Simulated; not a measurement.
Single-point calculation of CH3AlFNa

System: CH3AlFNa.
Method: RKS r2SCAN-D4/def2-TZVPP.

The geometry comes from this level: PBE0-D4/def2-TZVP.

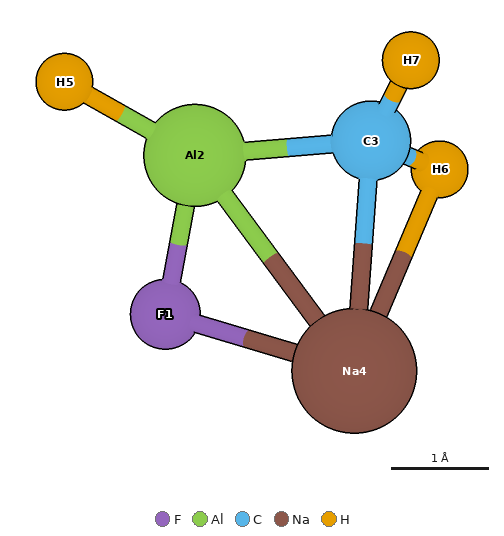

**Figure 1.** The structure as given in the input (ball-and-stick view, seen at a tilt; atoms are numbered from 1 in the order of the input). Sticks mark near contacts.

### Input file
```yaml
crystal:
  periodic: [false, false, false]
  atoms:
    - {symbol: F, position_ang: [-1.843024, -1.129135, -0.259614]}
    - {symbol: Al, position_ang: [-0.606166, 0.000530, -0.693403]}
    - {symbol: C, position_ang: [0.981768, -0.629853, 0.017458]}
    - {symbol: Na, position_ang: [-0.508133, -1.800933, 1.495560]}
    - {symbol: H, position_ang: [-1.228116, 1.350293, -1.244983]}
    - {symbol: H, position_ang: [1.318284, -1.646948, -0.223097]}
    - {symbol: H, position_ang: [1.845930, 0.020428, 0.140454]}
basis:
  gaussian: {orbitals: def2-TZVPP}
hamiltonian: {xc: r2scan, dispersion: d4}
```

Run as:
```bash
dft run in.yaml --threads 2 --pin off --events-out ev --progress --plain --max-ram 4352MiB
```

### Log
```
Functional definition: r2SCAN
  name "r2SCAN"
  cite "Furness, Kaplan, Ning, Perdew & Sun, J. Phys. Chem. Lett. 11, 8208 (2020) doi:10.1021/acs.jpclett.0c02405"
  cite "Furness, Kaplan, Ning, Perdew & Sun, J. Phys. Chem. Lett. 11, 9248 (2020) doi:10.1021/acs.jpclett.0c03077"
  parent r2scan
  parameter k0 = 0.174
  parameter k1 = 0.065
  parameter a1 = 4.9479
  exchange = r2scan_x(k0 = k0, k1 = k1, a1 = a1)
  correlation = r2scan_c
1059 factors; their error is unknown
mean field evaluation 1: about -14801.4719 eV, gradient 8.0e1 eV
mean field evaluation 2: about -14746.4358 eV, gradient 1.3e2 eV
mean field evaluation 4: about -14815.9536 eV, gradient 1.3e1 eV
mean field evaluation 8: about -14816.2734 eV, gradient 2.8e-1 eV
mean field evaluation 16: about -14816.2596 eV, gradient 1.2e-4 eV
mean field -14816.25959233 eV, -544.4874971967 hartree, gradient 8.8e-6 eV, S^2 0.000000; 0 other end points of the search recorded, 0 dependent functions left out
reference -14816.25961446 eV, -544.4874980099 hartree; 21, 21 occupied and 157, 157 virtual orbitals, 1059 factors
Total energy: -14816.28562061 eV, -544.4884537184 hartree
```

### Results in brief

```csv
quantity,value
outcome,converged
total energy,−14816.2856 eV
mean-field energy,−14816.2596 eV
dispersion energy,−0.0260 eV
SCF solution under orbital rotations,stable
hardware,"2 threads of Arm Neoverse V1, 23 GiB of memory available, shared host"
wall time,4.9 s (CPU time 9.2 s)
peak memory,0.22 GiB
```
